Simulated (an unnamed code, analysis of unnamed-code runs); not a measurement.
# Ba2ZrO4(001): segregation of V_Ba, part 2 of 2

Question: does neutral V_Ba prefer the (001) surface of Ba2ZrO4 or the inside, and by how much? The same defect is put at one site in each of several layers from the top towards the middle of one slab. Model: a cell of 56 host atoms with 1 Ba taken out.

unnamed code; plane-wave PAW DFT, PBE; a slab with vacuum, neutral defects.

So far. Step 2 (The clean slab): On a dense mesh the slab's energy differs by under 1 meV an atom, so the sampling is kept; the layers are compared at one sampling, where most of this error should cancel, which was not tested. Step 3 (Does the supercell reconstruct?): Atoms end at most 0.40 Å from the small cell's positions: the larger cell lets the slab distort, and the defects are built on the new structure.

### Step 4. The defect, layer by layer

Level of this step: plane-wave PAW DFT, PBE, periodic cell with vacuum; relaxation of a neutral defect in a slab (unnamed code).

Each layer's defect is relaxed from random displacements, at more than one total moment, because the electrons or holes left behind may pair or not. Layer 1 is shown in full.

layer1_M0.relax/input.yaml reads:

```yaml
crystal:
  lattice:
    - [8.407086, 0.0, 0.0]
    - [0.0, 8.407086, 0.0]
    - [0.0, 0.0, 24.0]
  atoms:
    - { symbol: Ba, position: [0.23539357, 0.25092752, 0.72398376] }
    - { symbol: Ba, position: [0.50064573, 0.4872011, 0.27534288] }
    - { symbol: Ba, position: [0.50045318, 0.5043393, 0.44237557] }
    - { symbol: Ba, position: [0.25490634, 0.25079168, 0.5567772] }
    - { symbol: Zr, position: [0.50022025, 0.49995956, 0.64157061] }
    - { symbol: Zr, position: [0.24954826, 0.25099397, 0.35764413] }
    - { symbol: O, position: [0.28577982, 0.25024292, 0.27163379] }
    - { symbol: O, position: [0.5002212, 0.53618304, 0.72758833] }
    - { symbol: O, position: [0.49505066, 0.25089267, 0.65055175] }
    - { symbol: O, position: [0.25023117, 0.50630641, 0.64152588] }
    - { symbol: O, position: [0.50027123, 0.47750963, 0.55213516] }
    - { symbol: O, position: [0.22693787, 0.25163066, 0.4470935] }
    - { symbol: O, position: [0.25383687, 0.50097012, 0.35740655] }
    - { symbol: O, position: [0.50047519, 0.24780208, 0.36651039] }
    - { symbol: Ba, position: [0.26374398, 0.75078133, 0.72390707] }
    - { symbol: Ba, position: [0.50044492, 1.0156118, 0.27527386] }
    - { symbol: Ba, position: [0.50059728, 0.99664035, 0.44241586] }
    - { symbol: Ba, position: [0.24710381, 0.75087601, 0.55685619] }
    - { symbol: Zr, position: [0.50021486, 1.00180229, 0.64158239] }
    - { symbol: Zr, position: [0.25140155, 0.75098452, 0.35765112] }
    - { symbol: O, position: [0.21504591, 0.75127537, 0.27164257] }
    - { symbol: O, position: [0.50081624, 0.96564295, 0.72758923] }
    - { symbol: O, position: [0.50534786, 0.7508937, 0.6327532] }
    - { symbol: O, position: [0.25024104, 0.9955234, 0.64173747] }
    - { symbol: O, position: [0.49961354, 1.02435436, 0.55212058] }
    - { symbol: O, position: [0.2738256, 0.75059052, 0.44709947] }
    - { symbol: O, position: [0.24710372, 1.0009611, 0.35775921] }
    - { symbol: O, position: [0.5004672, 0.75424448, 0.34864903] }
    - { symbol: Ba, position: [0.76379908, 0.25080861, 0.72389704] }
    - { symbol: Ba, position: [1.00040866, 0.51561746, 0.27527723] }
    - { symbol: Ba, position: [1.00062399, 0.49666538, 0.44241698] }
    - { symbol: Ba, position: [0.74709816, 0.25083026, 0.55685426] }
    - { symbol: Zr, position: [1.00019841, 0.5018349, 0.64155958] }
    - { symbol: Zr, position: [0.75140497, 0.25098527, 0.35766245] }
    - { symbol: O, position: [0.71508489, 0.25128002, 0.27164182] }
    - { symbol: O, position: [1.00081254, 0.46567333, 0.72758429] }
    - { symbol: O, position: [1.00532604, 0.25089398, 0.63273768] }
    - { symbol: O, position: [0.75023039, 0.49554809, 0.64174084] }
    - { symbol: O, position: [0.99960489, 0.5244035, 0.55212181] }
    - { symbol: O, position: [0.77389589, 0.25058702, 0.44709807] }
    - { symbol: O, position: [0.7471201, 0.50096132, 0.35776974] }
    - { symbol: O, position: [1.00046717, 0.25426666, 0.34865885] }
    - { symbol: Ba, position: [1.00062008, 0.98720001, 0.27534406] }
    - { symbol: Ba, position: [1.00047419, 1.00437025, 0.44236939] }
    - { symbol: Ba, position: [0.75484755, 0.75082492, 0.55677099] }
    - { symbol: Zr, position: [1.00023168, 0.99996647, 0.64156369] }
    - { symbol: Zr, position: [0.74954554, 0.75098954, 0.35764852] }
    - { symbol: O, position: [0.78574391, 0.75023108, 0.27163263] }
    - { symbol: O, position: [1.0002601, 1.03620685, 0.72758663] }
    - { symbol: O, position: [0.9950359, 0.75089603, 0.65055574] }
    - { symbol: O, position: [0.75023841, 1.00627054, 0.64153056] }
    - { symbol: O, position: [1.00025462, 0.97750427, 0.55213026] }
    - { symbol: O, position: [0.7269028, 0.75162699, 0.44709496] }
    - { symbol: O, position: [0.75385558, 1.00096525, 0.3574065] }
    - { symbol: O, position: [1.00046117, 0.7477754, 0.36650122] }
basis:
  ecutwfc: 420
  xc_grid: 2
hamiltonian:
  xc: pbe
kpoints:
  mp_grid: { grid: [2, 2, 1] }
scf:
  occupations: { method: fermi_dirac, width: 0.01 }
  max_iter: 80
output:
  forces: true
relax:
  f_tol: 0.03
  max_steps: 90
  random_displacement: { amplitude: 0.05, seed: 1709 }
```

Started as:

```console
$ dft run input.yaml --threads 8 --pin off --max-ram 18841MiB --backend cpu --events-out ev --progress --plain --runs-dir out
```

Numbers of over 12 decimals in the logs are rounded to 6 here.

The program printed:

```text
[...]
Crystal: 55 atoms, lattice volume = 1696.298 Å³
Basis set: ecut = 420 eV, 33125 PW (Γ), exchange–correlation on 120×120×324 points (8 copies of the dense FFT grid, shifted against one another)
Bands: 274, of which v1, the nominal top of the filled ones, is band 219 counted from 1 (218 counted from 0)
Symmetry: 1 space group operations
k-points: 4
[...]
SCF iter   1: F=—  HF=-140952.609417 eV  |F-HF|=—  |Δ(HF+E_count)|=         —  Δρ=1.01e-2  dr2=2.40e0  ethr=1.77e-3  ⟨swp⟩=7.8  Hψ=5405  notcnv=0  defer=120
[...]
SCF iter  20: F=-140952.478681 eV  HF=-140952.478681 eV  |F-HF|=9.66e-9  |Δ(HF+E_count)|=   1.18e-6  Δρ=2.32e-5  dr2=1.35e-5  ethr=5.14e-9  ⟨swp⟩=3.0  Hψ=2867  notcnv=0
SCF 1 converged in 20 iterations: F = -140952.478681 eV  dr2 = 1.35e-5
[...]
relax step   1: F+E_penalty+E_count = -140952.47868059 eV  Δ(F+E_penalty+E_count) = +0.000e0 eV  max|allowed force component| = 1.823e0 eV/Å  Δτ_max = 0.0000 Å  (20 SCF iters, dr2 threshold 2.25e-5 eV, accepted)
[...]
relax step   2: F+E_penalty+E_count = -140953.77262187 eV  Δ(F+E_penalty+E_count) = -1.294e0 eV  max|allowed force component| = 6.950e-1 eV/Å  Δτ_max = 0.1949 Å  (16 SCF iters, dr2 threshold 1.00e-4 eV, accepted)
[...]
relax step   4: F+E_penalty+E_count = -140954.28345694 eV  Δ(F+E_penalty+E_count) = -1.163e-1 eV  max|allowed force component| = 2.146e-1 eV/Å  Δτ_max = 0.1537 Å  (15 SCF iters, dr2 threshold 3.60e-5 eV, accepted)
[...]
relax step   6: F+E_penalty+E_count = -140954.32095642 eV  Δ(F+E_penalty+E_count) = -1.000e-2 eV  max|allowed force component| = 4.093e-2 eV/Å  Δτ_max = 0.0619 Å  (15 SCF iters, dr2 threshold 2.20e-6 eV, accepted)
[...]
relax step   7: F+E_penalty+E_count = -140954.32410313 eV  Δ(F+E_penalty+E_count) = -3.147e-3 eV  max|allowed force component| = 2.106e-2 eV/Å  Δτ_max = 0.0506 Å  (19 SCF iters, accepted)
SCF converged after 19 iterations
Free energy (F): -140954.324103 eV
[...]
Internal energy: -140954.301395 eV  (E = F + TS)
E sigma→0 (E₀):  -140954.312749 eV
Entropy (-TS):   -0.022708 eV (-0.413 meV/atom)
Fermi energy:    2.933207 eV
[...]
--- Forces (eV/Å), atoms counted from 1 ---
  atom   1  Ba     0.00746580    -0.00247484    -0.00170902
  atom   2  Ba    -0.00142203     0.00567981    -0.00429662
  [... 2 atoms left out ...]
  atom   5  Zr     0.01162526    -0.00952063     0.01041744
  [... 2 atoms left out ...]
  atom   8  O     -0.00455613     0.00248203    -0.00200475
  [... 10 atoms left out ...]
  atom  19  Zr    -0.02105515     0.01894113    -0.00526638
  [... 2 atoms left out ...]
  atom  22  O     -0.00351634    -0.00427915     0.00646184
  atom  23  O     -0.00254057    -0.00817867     0.00450181
  [... 12 atoms left out ...]
  atom  36  O      0.00531580    -0.00223763    -0.00376449
  [... 1 atom left out ...]
  atom  38  O      0.00044778     0.00070712     0.00361942
  [... 10 atoms left out ...]
  atom  49  O      0.00244320     0.00215403    -0.00108846
  atom  50  O     -0.00170577    -0.00867783     0.00786053
  atom  51  O      0.01332302     0.00027993     0.00462817
  [... 4 atoms left out ...]
  max |Σ_I F_I| component: 3.57e-5 eV/Å
--- Relaxed structure (7 steps of the walk, 7 accepted, 0 SCFs on fresh bases) ---
  F+E_penalty+E_count = -140954.32410313 eV   max|allowed force component| = 2.106e-2 eV/Å
  atoms:
    - { symbol: Ba, position: [0.257523, 0.251173, 0.725703] }
    - { symbol: Ba, position: [0.500484, 0.491670, 0.275280] }
    [... 2 atoms left out ...]
    - { symbol: Zr, position: [0.504135, 0.503338, 0.644017] }
    [... 2 atoms left out ...]
    - { symbol: O, position: [0.459022, 0.496337, 0.727195] }
    [... 10 atoms left out ...]
    - { symbol: Zr, position: [0.504381, 0.998751, 0.644168] }
    [... 2 atoms left out ...]
    - { symbol: O, position: [0.458833, 1.005767, 0.727229] }
    - { symbol: O, position: [0.484903, 0.751139, 0.638551] }
    [... 12 atoms left out ...]
    - { symbol: O, position: [1.016527, 0.455995, 0.725989] }
    [... 1 atom left out ...]
    - { symbol: O, position: [0.750520, 0.489218, 0.642254] }
    [... 10 atoms left out ...]
    - { symbol: O, position: [1.016450, 1.046507, 0.726025] }
    - { symbol: O, position: [1.020922, 0.751223, 0.645777] }
    - { symbol: O, position: [0.750460, 1.012822, 0.642188] }
    [... 4 atoms left out ...]
```

Run time: 4 min. Hardware: 8 threads of Arm Neoverse V1, shared host; peak memory 8.4 GiB.

The steps of the relaxation:

| step | energy less that of the first step (eV) | largest force component (eV/Å) |
| --- | --- | --- |
| 1 | 0.0000 | 1.8227 |
| 2 | -1.2939 | 0.6950 |
| 3 | -1.6885 | 0.4974 |
| 4 | -1.8048 | 0.2146 |
| 5 | -1.8323 | 0.1086 |
| 6 | -1.8423 | 0.0409 |
| 7 | -1.8454 | 0.0211 |

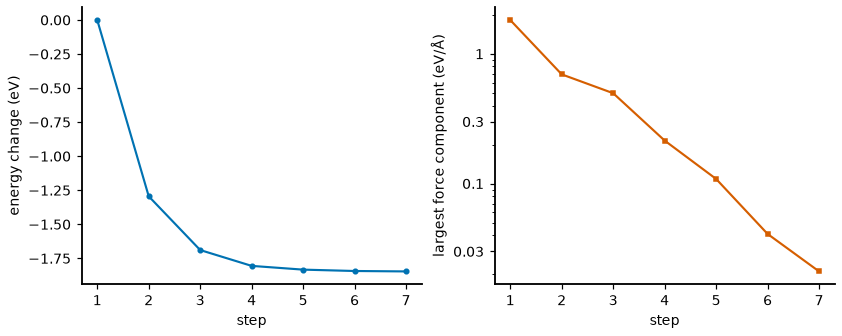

Energy and largest force along the relaxation.

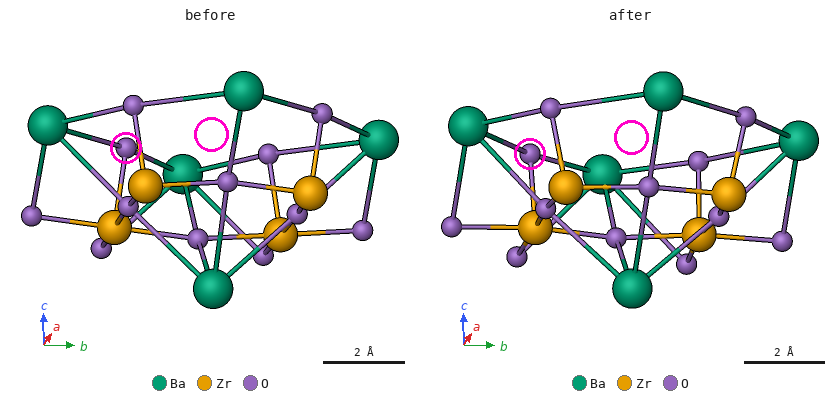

Before and after: the atoms that start within 5 Å of the centre. O8, which moves most, is ringed if it is among them. A ring with no atom in it marks the empty centre.

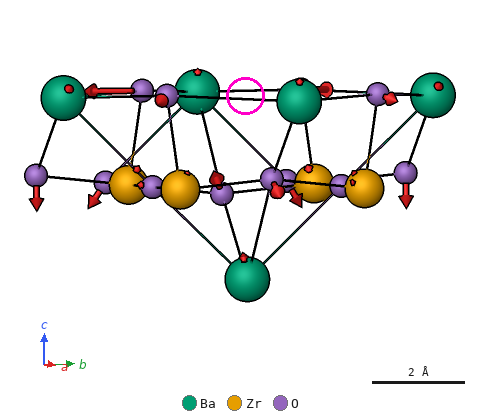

Displacements in the relaxation from the typed sites near the centre, exaggerated, the mean shift taken out; the longest in the cell stands for 0.48 Å. A ring marks the centre wherever it is empty.

The atoms that moved most (Å, from the sites as typed, ahead of the random displacement, the mean shift of all atoms taken out):

| atom | dx | dy | dz | length |
| --- | --- | --- | --- | --- |
| O8 | -0.343 | -0.342 | -0.012 | 0.485 |
| O22 | -0.350 | 0.330 | -0.011 | 0.481 |
| O50 | 0.221 | -0.004 | -0.117 | 0.250 |
| O9 | 0.040 | -0.006 | -0.221 | 0.225 |
| O23 | -0.169 | -0.005 | 0.137 | 0.217 |
| Ba1 | 0.189 | -0.005 | 0.039 | 0.193 |
| O10 | 0.001 | -0.107 | -0.155 | 0.189 |
| O24 | 0.000 | 0.095 | -0.158 | 0.184 |

Neighbours of the ideal centre at the end:

| atom | distance (Å) |
| --- | --- |
| O23 | 2.939 |
| O38 | 2.950 |
| O51 | 2.953 |
| O50 | 3.047 |
| O8 | 3.160 |
| O22 | 3.163 |
| O36 | 3.426 |
| O49 | 3.430 |
| Zr19 | 3.433 |
| Zr5 | 3.434 |

All relaxations:

| layer | depth (Å) | moment (μB) | outcome | structures computed | largest displacement from the input (Å) | time |
| --- | --- | --- | --- | --- | --- | --- |
| 1 | 0.09 | 0 | converged | 7 | 0.48 | 4 min |
| 1 | 0.09 | 2 | converged | 11 | 0.50 | 15 min |
| 2 | 4.10 | 0 | converged | 8 | 0.34 | 4.8 min |
| 2 | 4.10 | 2 | converged | 10 | 0.35 | 15 min |

The relaxation ends 34 meV an atom lower than the displaced start, with a largest force component of 0.021 eV/Å.

### Step 5. Energies and states

Single points on the relaxed structures give the energies, all at one sampling, and show where the defect's states lie.

layer1_M2.point.pbe/input.yaml reads:

```yaml
crystal:
  lattice:
    - [8.407086, 0.0, 0.0]
    - [0.0, 8.407086, 0.0]
    - [0.0, 0.0, 24.0]
  atoms:
    - { symbol: Ba, position: [0.25753652, 0.25135458, 0.72602224] }
    - { symbol: Ba, position: [0.50084643, 0.49122564, 0.27526981] }
[... 5 atom lines left out ...]
    - { symbol: O, position: [0.4570132, 0.49708493, 0.72701235] }
[... 13 atom lines left out ...]
    - { symbol: O, position: [0.45537793, 1.00465027, 0.72697668] }
    - { symbol: O, position: [0.48570083, 0.75101182, 0.63791175] }
[... 14 atom lines left out ...]
    - { symbol: O, position: [0.75059049, 0.49035851, 0.64227377] }
[... 11 atom lines left out ...]
    - { symbol: O, position: [1.02079081, 0.75107428, 0.64614664] }
    - { symbol: O, position: [0.75038499, 1.01122755, 0.64201134] }
[... 3 atom lines left out ...]
    - { symbol: O, position: [1.00040838, 0.73228559, 0.36527315] }
basis:
  ecutwfc: 420
  xc_grid: 2
hamiltonian:
  xc: pbe
kpoints:
  mp_grid: { grid: [2, 2, 1] }
magnetization:
  spin_polarized: true
  initial_magnetization: 2
  spin_locking: { lock_magnetization: hard }
scf:
  occupations: { method: fermi_dirac, width: 0.01 }
  max_iter: 100
output:
  forces: true
  eigenvalues: true
  eigenstates: { localisation: true }
  populations: true
checkpoint:
  write: "../layer1_M2.point.pbe.run"
  compress: false
  write_wavefunctions: false
  write_every: 100000
```

The program printed:

```text
[...]
Crystal: 55 atoms, lattice volume = 1696.298 Å³
Basis set: ecut = 420 eV, 33125 PW (Γ), exchange–correlation on 120×120×324 points (8 copies of the dense FFT grid, shifted against one another)
Bands: 275, of which v1, the nominal top of the filled ones, is band 219 counted from 1 (218 counted from 0)
Symmetry: 1 space group operations
[...]
k-points: 4
[...]
Starting moments: Σ|m| = 2 μB on 55 of 55 sites
[...]
SCF iter   1: F=—  HF=-140848.949619 eV  |F-HF|=—  |Δ(HF+E_count)|=         —  Δρ=3.92e-2 (↑3.92e-2 ↓3.65e-2)  dr2=1.32e2  dr2_m=3.04e-1  M=2.000 μB ∫|m|=2.167 μB  β_m=0.30  ethr=3.10e-3  ⟨swp⟩=10.1  Hψ=12889  notcnv=0  defer=127
[...]
spin=Collinear: LDOS preconditioning applied to the charge; magnetization (m = ρ↑ − ρ↓) channel mixes plain (no charge-response kernel on spin).
SCF iter   2: F=—  HF=-140914.399390 eV  |F-HF|=—  |Δ(HF+E_count)|=    6.54e1  Δρ=1.65e-2 (↑1.65e-2 ↓1.55e-2)  dr2=3.18e1  dr2_m=2.64e-1  M=2.000 μB ∫|m|=2.183 μB  β_m=0.42  ethr=3.10e-3  ⟨swp⟩=3.0  Hψ=4014  notcnv=0  defer=392
[...]
SCF iter  16: F=-140954.429075 eV  HF=-140954.429075 eV  |F-HF|=1.16e-10  |Δ(HF+E_count)|=   3.75e-8  Δρ=4.16e-7 (↑3.17e-7 ↓4.16e-7)  dr2=7.53e-9  dr2_m=7.32e-10  M=2.000 μB ∫|m|=2.302 μB  ethr=5.52e-12  ⟨swp⟩=22.1  Hψ=16938  notcnv=0
SCF 1 converged in 16 iterations: F = -140954.429075 eV  dr2 = 7.53e-9
[...]
SCF converged after 16 iterations
Stability checked in part: among states of this total moment the steps that led to this state did not find it unstable. No probe was made; neither looks for a lower state of another moment (fixed_total_moment; see scf.lower_state_search)
Magnetization: 2.0000 μB (220.0000 up, 218.0000 down)
Absolute magnetization: 2.3019 μB (∫|ρ↑−ρ↓|, with the PAW one-centre terms)
[...]
Per-site moments (μB) at R_I (Å): [(0.00630544, 1.096251), (-4.0705795580085105e-5, 1.124249), (0.0013103, 1.076843), [... 52 left out ...]
Free energy (F): -140954.429075 eV
[...]
Internal energy: -140954.421698 eV  (E = F + TS)
E sigma→0 (E₀):  -140954.425386 eV
Entropy (-TS):   -0.007377 eV (-0.134 meV/atom)
Fermi energy:    3.004951 (↑ 4.397128, ↓ 3.004951) eV
[...]
--- Forces (eV/Å), atoms counted from 1 ---
  atom   1  Ba     0.00511607    -0.00225311     0.00381860
  atom   2  Ba     0.00095033     0.00074656     0.00330092
  [... 2 atoms left out ...]
  atom   5  Zr     0.00866304    -0.01309526     0.01753816
  [... 2 atoms left out ...]
  atom   8  O      0.00262424     0.00165287    -0.00918947
  [... 10 atoms left out ...]
  atom  19  Zr    -0.00252363     0.01459495     0.01485112
  [... 2 atoms left out ...]
  atom  22  O      0.01085667    -0.00181948    -0.00826140
  atom  23  O     -0.00316700     0.00346543    -0.00100541
  [... 12 atoms left out ...]
  atom  36  O     -0.00081214    -0.00208224     0.00308856
  [... 1 atom left out ...]
  atom  38  O      0.00123630     0.00032487    -0.00535968
  [... 10 atoms left out ...]
  atom  49  O     -0.00071706     0.00197243    -0.00126833
  atom  50  O      0.00629804     0.00055625    -0.00928794
  atom  51  O     -0.00530060     0.00036276    -0.00238523
  [... 4 atoms left out ...]
  max |Σ_I F_I| component: 6.52e-5 eV/Å
--- Band table (eV; the first three rows and the last of 8) ---
[...]
[... further k-points left out ...]
--- Löwdin populations: 55 sites ---
  site symbol       q [e]    m [muB]
     0     Ba      8.1839     0.0083
     1     Ba      8.1982     0.0002
  [... 2 atoms left out ...]
     4     Zr     10.7781    -0.0237
  [... 2 atoms left out ...]
     7      O      6.9457     0.2303
  [... 10 atoms left out ...]
    18     Zr     10.7755    -0.0264
  [... 2 atoms left out ...]
    21      O      6.9329     0.2791
    22      O      6.8764     0.0091
  [... 12 atoms left out ...]
    35      O      6.9288     0.2489
  [... 1 atom left out ...]
    37      O      6.8540     0.0178
  [... 10 atoms left out ...]
    48      O      6.9282     0.2321
    49      O      6.8384     0.0224
    50      O      6.8499     0.0187
  [... 4 atoms left out ...]
  spilling = 0.012843 (of n_electrons = 438.000000)
```

It took 2.7 min on 8 threads; peak memory 14 GiB.

From eigenstates.tsv, first k-point; energies on the run's zero. The participation number counts the atoms that a state is spread over, of 55; bands count from 0.

| spin | band | energy (eV) | occupation | participation | largest share on | share |
| --- | --- | --- | --- | --- | --- | --- |
| down | 212 | 2.833 | 1.00 | 17.1 | O48 | 0.14 |
| down | 213 | 2.852 | 1.00 | 16.0 | O48 | 0.14 |
| down | 214 | 2.902 | 1.00 | 22.3 | O35 | 0.08 |
| down | 215 | 2.912 | 1.00 | 18.3 | O39 | 0.10 |
| down | 216 | 2.936 | 1.00 | 15.7 | O8 | 0.13 |
| down | 217 | 2.992 | 0.79 | 14.9 | O8 | 0.15 |
| down | 218 | 3.065 | 0.00 | 8.8 | O36 | 0.20 |
| down | 219 | 3.085 | 0.00 | 8.0 | O22 | 0.25 |
| down | 220 | 5.860 | 0.00 | 9.2 | Ba2 | 0.12 |
| down | 221 | 6.196 | 0.00 | 9.7 | Zr6 | 0.15 |
| down | 222 | 6.345 | 0.00 | 8.2 | Ba29 | 0.15 |
| up | 214 | 2.793 | 1.00 | 15.4 | O12 | 0.11 |
| up | 215 | 2.801 | 1.00 | 17.4 | O35 | 0.11 |
| up | 216 | 2.820 | 1.00 | 15.5 | O35 | 0.13 |
| up | 217 | 2.828 | 1.00 | 18.5 | O35 | 0.11 |
| up | 218 | 2.842 | 1.00 | 17.4 | O48 | 0.13 |
| up | 219 | 2.867 | 1.00 | 13.7 | O14 | 0.12 |
| up | 220 | 5.858 | 0.00 | 9.2 | Ba2 | 0.12 |
| up | 221 | 6.197 | 0.00 | 9.7 | Zr6 | 0.15 |
| up | 222 | 6.322 | 0.00 | 8.2 | Ba29 | 0.15 |
| up | 223 | 6.583 | 0.00 | 9.7 | Zr19 | 0.15 |
| up | 224 | 6.865 | 0.00 | 22.1 | Ba3 | 0.08 |

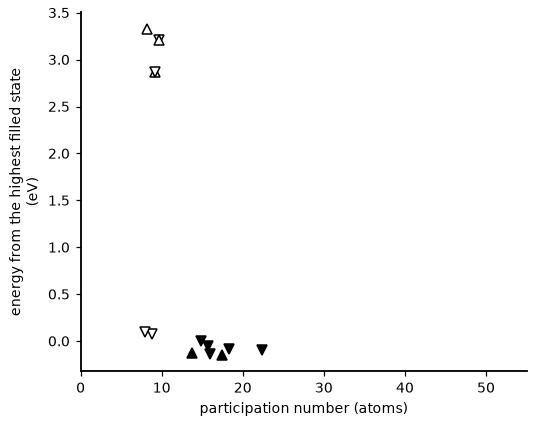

States next to the filling edge at the first k-point: energy against spread. Filled marks are occupied, open marks empty; triangles up and down are the spins.

Valence electrons by atom (Löwdin), nearest atoms first, with the excess over far atoms of the same element, which can also hold differences between inequivalent host sites (the log counts sites from 0):

| atom | distance from the centre (Å) | electrons | excess |
| --- | --- | --- | --- |
| O38 | 2.94 | 6.854 | -0.129 |
| O23 | 2.95 | 6.876 | -0.106 |
| O51 | 2.95 | 6.850 | -0.133 |
| O50 | 3.04 | 6.838 | -0.144 |
| O8 | 3.17 | 6.946 | -0.037 |
| O22 | 3.18 | 6.933 | -0.050 |
| O49 | 3.43 | 6.928 | -0.054 |
| O36 | 3.43 | 6.929 | -0.054 |

The largest moments in the atoms' spheres: O22 0.23, O36 0.21, O49 0.19, O8 0.19, O37 0.16, O24 0.15 μB.

Against the clean slab and Ba (bcc):

| layer | depth (Å) | total moment (μB) | formation energy (eV) | against the deepest layer (eV) |
| --- | --- | --- | --- | --- |
| 1 | 0.09 | 0 | 7.09 | -0.24 |
| 1 | 0.09 | 2 | 6.97 | -0.36 |
| 2 | 4.10 | 0 | 7.41 | 0.08 |
| 2 | 4.10 | 2 | 7.33 | 0.00 |

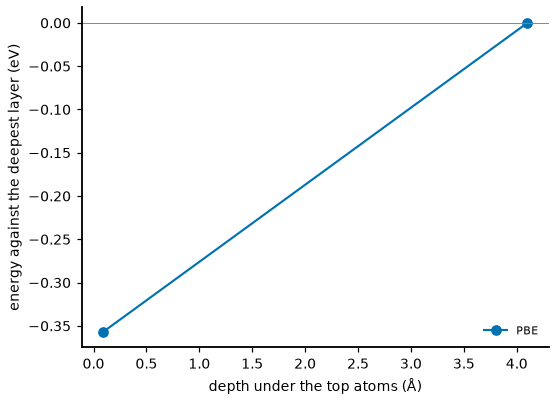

Lowest energy of the defect in each layer, against the deepest one.

### Step 6. Summary of results

```yaml
highest_less_deepest_of_the_layers_obtained_pbe: -0.36 eV
layer_of_the_lowest_energy_pbe: 1
```

Under PBE V_Ba is 0.36 eV lower in layer 1 than in layer 2, 4.1 Å down, so it segregates to the surface. At 600 K the Boltzmann factor between the best layer and the deepest is about 997 a site, entropy of vibration left out. The clean slab's gap at this sampling is 2.76 eV. Limits: neutral states alone; one site a layer, which need not be the same crystallographic site in every layer, at most four layers; one defect on one side of the slab, 8.4 Å from its images and with no dipole correction; the deepest layer of so thin a slab is not yet bulk, and the thickness was not varied; the in-plane lattice is the database's, not relaxed here; no adsorbates, no temperature.

[Logs are printed without paths, hosts, clocks, repeated set-up lines and the standing remarks that a program may print on its own settings, such as how far it seeks lower states.]

[Hosts, paths, dates, database ids (printed as entryN), source tags and the programs' standing remarks are cut or masked in the printed files.]

[Maps of the electrostatic potential energy from the unnamed code leave out the sawtooth potential of an applied field or a dipole correction, so their vacuum need not be flat.]
